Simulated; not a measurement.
# Single-point calculation, with input and output: Cd

Cd (Fm-3m, 1 atom in the cell), computed with DFT, PBE, plane waves, PAW, no spin polarisation.

The structure was made by swapping elements on the sites of another compound; it need not be a known phase. Some settings of this run were made unusual or wrong on purpose.

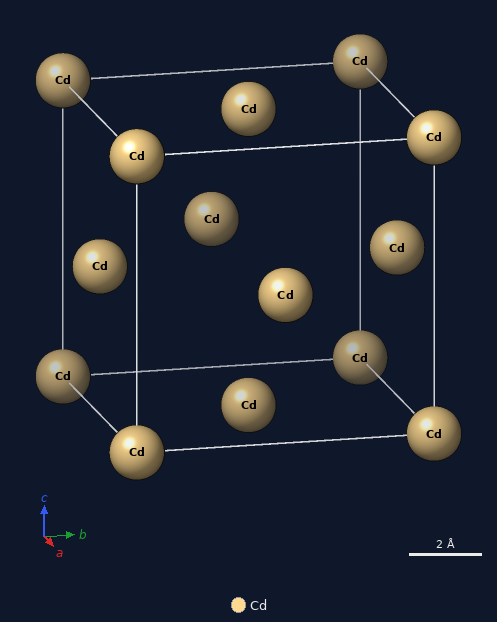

Figure 1. The input geometry (spheres-only view of the cell 4 times as large as that of the calculation, set on its symmetry axes, seen slightly off an axis).

The input:
```yaml
crystal:
  lattice:
    - [0.0, 4.25896227, 4.25896227]
    - [4.25896227, 0.0, 4.25896227]
    - [4.25896227, 4.25896227, 0.0]
  atoms:
    - { symbol: Cd, position: [0.0, 0.0, 0.0] }
basis:
  ecutwfc: 420
kpoints:
  mp_grid: { grid: [16, 16, 16] }
hamiltonian:
  xc: pbe
scf:
  occupations: { method: gaussian, width: 0.1 }
  max_iter: 80
output:
  forces: true
  eigenvalues: true
  stress: true
```

Command:
```bash
dft run input.yaml --threads 1 --pin off --max-ram 2560MiB --backend cpu --events-out ev --progress --plain --runs-dir out
```

The program's output:
```
Engine: dft, x86_64-unknown-linux-gnu
Pseudopotentials: kind: paw
Pseudopotential: Cd, paw, valence charge 20, recommended cutoff 420 eV (normal), Cd.paw
Functional definition: PBE
  parameter kappa = 0.804
  parameter beta = 0.06672455060314922
  exchange = pbe_x(kappa = kappa, mu = beta*pi^2/3)
  correlation = pbe_c(beta = beta)
Crystal: 1 atoms, lattice volume = 154.505 Å³
Basis set: ecut = 420 eV, 2975 PW (Γ), exchange–correlation on 90×90×90 points (8 copies of the dense FFT grid, shifted against one another)
Bands: 14, of which v1, the nominal top of the filled ones, is band 10 counted from 1 (9 counted from 0)
Symmetry: 48 space group operations
Space group: Fm-3m (ITA 225), of the structure as read, at distance tolerance 5.4e-5 Å
k-points: 145 of 4096
Non-local potential: Cd, projectors of the file, l = 0: 3, l = 1: 2, l = 2: 2, l = 3: 1
PAW form: soft (Blöchl's): semilocal exchange-correlation on the pseudo side does not see the compensation charge
PAW one-centre angular grid: Cd, 590 points (default); XC on 64 Gauss nodes
Initial density: superposition of atomic densities (neutral atoms: chi_scale 0, normalization atom), corrected by the library's trained network
Initial wavefunctions: pseudopotential atomic-orbital guess
Functional: x = pbe(κ = 0.804, μ = 0.2195149727645171), c = pbe(β = 0.06672455060314922)
SCF iter   1: F=—  HF=-8253.728558 eV  |F-HF|=—  |Δ(HF+E_count)|=         —  Δρ=1.63e-4  dr2=9.36e-5  ethr=1.77e-3  ⟨swp⟩=5.5  Hψ=10171  notcnv=0
preconditioner: auto → none  [insulator: Δε(μ)=3.376 eV  Ē_g=10.382 eV  σ=0.100 eV  W_gap=1.00  n_scr=14 (ndim 8)  ℏωp=10.3 eV  f_vac=0.653  D(μ)=0.00/eV (n_scr^D=0)  ε∞_Penn≈2.0]
SCF iter   2: F=—  HF=-8253.728695 eV  |F-HF|=—  |Δ(HF+E_count)|=   1.37e-4  Δρ=7.87e-5  dr2=9.86e-6  ethr=4.68e-7  ⟨swp⟩=2.7  Hψ=4642  notcnv=0
SCF iter   3: F=—  HF=-8253.728699 eV  |F-HF|=—  |Δ(HF+E_count)|=   4.24e-6  Δρ=2.35e-5  dr2=6.27e-7  ethr=4.93e-8  ⟨swp⟩=2.0  Hψ=2900  notcnv=0
iter 4 did not close the SCF: its close was put off for the readings that it lacked (scf_convergence_deferred on its scf_iter line)
SCF iter   4: F=-8253.728700 eV  HF=-8253.728700 eV  |F-HF|=7.70e-8  |Δ(HF+E_count)|=   3.83e-7  Δρ=7.56e-6  dr2=5.39e-8  ethr=3.14e-9  ⟨swp⟩=2.0  Hψ=2900  notcnv=0
iter 5 did not close the SCF: its close was put off for the readings that it lacked (scf_convergence_deferred on its scf_iter line)
SCF iter   5: F=-8253.728700 eV  HF=-8253.728700 eV  |F-HF|=2.85e-9  |Δ(HF+E_count)|=   9.08e-8  Δρ=2.36e-6  dr2=4.17e-9  ethr=2.70e-10  ⟨swp⟩=2.0  Hψ=3335  notcnv=0
SCF iter   6: F=-8253.728700 eV  HF=-8253.728700 eV  |F-HF|=2.47e-10  |Δ(HF+E_count)|=  6.22e-10  Δρ=6.24e-7  dr2=3.27e-10  ethr=2.09e-11  ⟨swp⟩=1.5  Hψ=6455  notcnv=0
SCF 1 converged in 6 iterations: F = -8253.728700 eV  dr2 = 3.27e-10
  greatest PAW one-centre occupation: 1.000 electrons in one spin orbital (limit 2), on the Cd atom at site 0 (counted from 0), in its partial waves of l = 0
SCF converged after 6 iterations
Free energy (F): -8253.728700 eV
Harris-Foulkes:  -8253.728700 eV  (|F-HF|=2.47e-10)
Internal energy: -8253.728700 eV  (E = F + TS)
E sigma→0 (E₀):  -8253.728700 eV
Fermi energy:    -1.246492 eV
--- Per-component energies (eV) ---
  E_band       = -690.248112
  E_kinetic    = 505.325335
  E_local      = -5497.277816  (includes V_loc(G=0)·N_el)
  E_nonlocal   = 31.722091
  E_hartree    = 2515.104920
  E_xc         = -175.232258
  E_vxc        = -219.306743  (∫ρ·V_xc dr)
  E_paw        = -4083.218995  (= ΣΔE_a)
  E_vpaw       = -540.922051  (= ΣTr[D̂ρ^β])
  E_aug_tail   = 0.000013  (compensation charges beyond the density's cutoff)
  E_ewald      = -1550.151991
  E_smearing   = -0.000000  (= −TS)
  E_closure    = 0.000000  (closes the sum)
  Σ components = -8253.728700   (vs F -8253.728700, Δ=0.00e0)
--- Forces (eV/Å), atoms counted from 1 ---
  atom   1  Cd     0.00000000     0.00000000     0.00000000
  max |Σ_I F_I| component: 2.67e-32 eV/Å
--- Stress (GPa, compression-positive) ---
       -0.050587      -0.000000       0.000000
       -0.000000      -0.050587       0.000000
        0.000000       0.000000      -0.050587
  P = ⅓ Tr σ = -0.0506 GPa (-0.506 kbar)
--- Band table (eV; the first three rows and the last of 145) ---
  k-point 0: bands = ["-103.2806", "-64.3396", "-64.3396", "-64.3396", "-9.1509", "-9.1509", "-9.1509", "-9.1494", "-9.1494", "-3.4419", "2.5998", "2.5998", "2.5998", "3.2392"]
  k-point 1: bands = ["-103.2806", "-64.3396", "-64.3396", "-64.3396", "-9.1508", "-9.1508", "-9.1508", "-9.1494", "-9.1494", "-3.4301", "2.3709", "2.5880", "2.5880", "3.4493"]
  k-point 2: bands = ["-103.2806", "-64.3396", "-64.3396", "-64.3396", "-9.1508", "-9.1506", "-9.1506", "-9.1494", "-9.1494", "-3.3955", "1.9788", "2.5556", "2.5556", "3.7672"]
  k-point 144: bands = ["-103.2806", "-64.3396", "-64.3396", "-64.3396", "-9.1501", "-9.1498", "-9.1498", "-9.1486", "-9.1473", "-2.9415", "1.0838", "1.0838", "1.5223", "4.6209"]
```

What the run reported:

- outcome: converged
- space group (tolerance 0.01 Å): Fm-3m (225)
- electrons treated: 20
- free energy: −8253.7287 eV
- Fermi energy: −1.246 eV
- gap on the k-point mesh: 3.38 eV
- pressure: −0.05 GPa
- largest force (length of the vector): under 0.001 eV/Å
- hardware: 1 thread of AMD EPYC (Zen 3), 192 GiB of memory available, shared host
- wall time: 16 s
- peak memory: 0.6 GiB

This input holds a deliberate fault: a lattice typed in bohr (`crystal.lattice`). Numbers in bohr are read as ångström, so the cell is 1.89 times too large and the atoms hardly bond. The run converged all the same; its numbers are those of the faulty input and shouldn't be used.
